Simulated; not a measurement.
# Si3N5 (charge −2): single-point calculation

The run: single-point calculation of Si3N5, charge −2, multiplicity 2. Method and program: UKS BHLYP/aug-cc-pVDZ.

The geometry comes from this level: PBE0-D4/def2-SVPD. Figures and captions count atoms from 1; the log counts them from 0 in places.

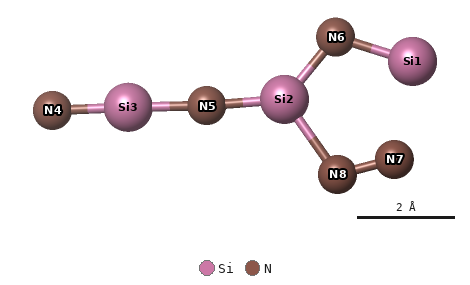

Figure 1. The input geometry (ball-and-stick view, seen on its broad side; atoms are numbered from 1 in the order of the input). Bond lengths as drawn: N–N 1.22 Å and N–Si 1.58 to 1.92 Å.

Input:
```yaml
crystal:
  periodic: [false, false, false]
  atoms:
    - {symbol: Si, position_ang: [0.790879, -2.664392, -1.422218]}
    - {symbol: Si, position_ang: [0.080797, -0.279183, -0.207222]}
    - {symbol: Si, position_ang: [-0.799013, 2.768208, 0.487165]}
    - {symbol: N, position_ang: [-1.225509, 4.249766, 0.810430]}
    - {symbol: N, position_ang: [-0.354180, 1.230435, 0.184171]}
    - {symbol: N, position_ang: [0.334862, -1.064879, -1.660638]}
    - {symbol: N, position_ang: [0.743418, -2.653266, 0.653589]}
    - {symbol: N, position_ang: [0.428746, -1.586670, 1.154733]}
basis:
  gaussian: {orbitals: aug-cc-pVDZ, nuclear_model: gaussian}
total_charge: -2
magnetization: {spin_polarized: true, initial_magnetization: 1}
hamiltonian: {xc: {name: BHLYP}}
output: {forces: true}
```

Run as:
```bash
dft run in.yaml --threads 4 --pin off --events-out ev --progress --plain --max-ram 4787MiB
```

Output:
```
Functional definition: BHLYP
  name "BHLYP"
  cite "Becke, J. Chem. Phys. 98, 1372 (1993) doi:10.1063/1.464304"
  cite "Becke, Phys. Rev. A 38, 3098 (1988) doi:10.1103/PhysRevA.38.3098"
  cite "Lee, Yang & Parr, Phys. Rev. B 37, 785 (1988) doi:10.1103/PhysRevB.37.785"
  parameter a = 0.5
  exchange = (1 - a)*b88_x + a*exact_x
  correlation = lyp_c
1992 factors; integrals over basis functions are off by at most 7.6e-4 eV
mean field evaluation 1: about -31056.0126 eV, gradient 5.7e1 eV
mean field evaluation 2: about -30752.8324 eV, gradient 1.4e2 eV
mean field evaluation 4: about -31073.2524 eV, gradient 1.1e1 eV
mean field evaluation 8: about -31075.0253 eV, gradient 4.3e0 eV
mean field evaluation 16: about -31075.2402 eV, gradient 3.6e-2 eV
mean field evaluation 32: about -31075.2402 eV, gradient 9.0e-5 eV
mean field -31075.24020704 eV, -1141.9940140543 hartree, gradient 2.5e-5 eV, S^2 0.762855; 4 other end points of the search recorded, 0 dependent functions left out
the calculation of the forces begins
reference -31075.24039503 eV, -1141.9940209628 hartree; 40, 39 occupied and 156, 157 virtual orbitals, 1992 factors
Total energy: -31075.24039503 eV, -1141.9940209628 hartree
Atom 0 at     0.790879    -2.664392    -1.422218 Å, force     0.330033    -1.239939     0.958528 eV/Å
Atom 1 at     0.080797    -0.279183    -0.207222 Å, force     0.640671    -2.272683     0.137985 eV/Å
Atom 2 at    -0.799013     2.768208     0.487165 Å, force     0.348511    -1.185119    -0.267365 eV/Å
Atom 3 at    -1.225509     4.249766     0.810430 Å, force    -0.056594     0.186271     0.049509 eV/Å
Atom 4 at    -0.354180     1.230435     0.184171 Å, force    -0.745702     2.584692     0.485797 eV/Å
Atom 5 at     0.334862    -1.064879    -1.660638 Å, force    -0.386442     1.355420     0.118834 eV/Å
Atom 6 at     0.743418    -2.653266     0.653589 Å, force     0.467727    -1.492410    -1.629780 eV/Å
Atom 7 at     0.428746    -1.586670     1.154733 Å, force    -0.598204     2.063767     0.146491 eV/Å
Dipole moment:    -0.029049     0.084601     0.147365 e Å
```

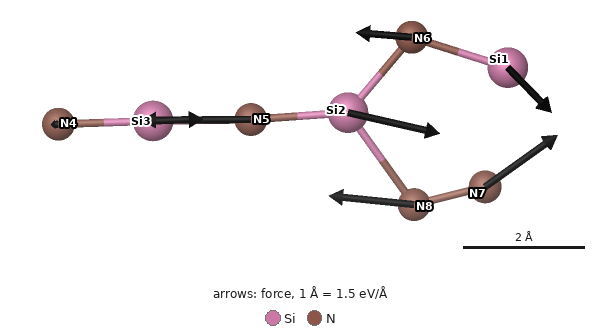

Figure 2. Forces on the atoms as black arrows (ball-and-stick view, seen at a tilt; atoms are numbered from 1 in the order of the input). The largest act on N5 (2.73 eV/Å); Si2 (2.37 eV/Å); N7 (2.26 eV/Å); N8 (2.15 eV/Å), among others. The geometry is not a stationary point of this energy.

Results in brief:

| quantity | value |
| --- | --- |
| outcome | converged |
| total energy | −31075.2404 eV |
| ⟨S²⟩ | 0.763 |
| SCF solution under orbital rotations | stable |
| largest force (length of the vector) | 2.734 eV/Å |
| hardware | 4 threads of Arm Neoverse V1, 23 GiB of memory available, shared host |
| wall time | 26 s (CPU time 99 s) |
| peak memory | 1.1 GiB |
